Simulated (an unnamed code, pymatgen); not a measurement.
# The cell of TeO₂ by three functionals, against the measured one

TeO₂ (space group P4₁2₁2, No. 92), a = 4.808 Å and c = 7.612 Å, as measured (Journal of Physics C 21, 4611 (1988)). The cell and the atoms were relaxed at zero pressure with three functionals in the unnamed code.

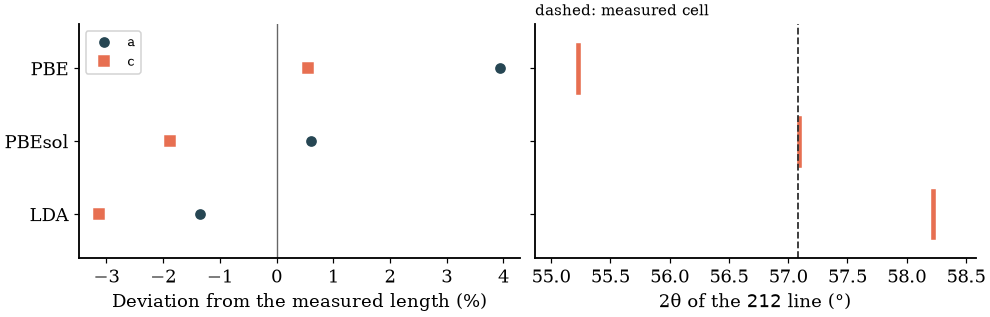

PBEsol comes closest to the measured volume (−0.7 %); LDA gives the smallest cell (−5.7 %) and PBE the largest (+8.6 %). LDA, PBEsol and PBE follow in their usual order: LDA binds most strongly, PBE least. Measured against experiment, every functional gives a smaller c/a, by 1.7 % or more. That can be an error that they share or lie with the measured cell, its temperature for one. In a powder pattern that matters: with Co Kα₁ radiation (1.7890 Å) the (212) line stands at 57.08° for the measured cell and between 55.22° and 58.22° for the computed ones. The computed cells leave out thermal expansion and zero-point motion, which usually make a real cell slightly larger; the temperature of the measurement isn't recorded.

| functional | a (Å) | c (Å) | volume (%) |
| --- | --- | --- | --- |
| measured | 4.808 | 7.612 |  |
| LDA | 4.743 | 7.374 | −5.7 |
| PBEsol | 4.837 | 7.469 | −0.7 |
| PBE | 4.997 | 7.654 | +8.6 |

Wall times of the underlying runs (TeO2), all on 4 threads of Intel Xeon 6975P-C (Granite Rapids), shared host:

| program | run | level | atoms | k-mesh | cutoff | wall time |
| --- | --- | --- | --- | --- | --- | --- |
| pymatgen | X-ray powder pattern | – | – | – | – | 1.3 s |
| unnamed code | cell relaxation | PBEsol | 12 | 6×6×4 | 420 eV | 30 s |
| unnamed code | cell relaxation | LDA | 12 | 6×6×4 | 420 eV | 30 s |
| unnamed code | cell relaxation | PBE | 12 | 6×6×4 | 420 eV | 47 s |
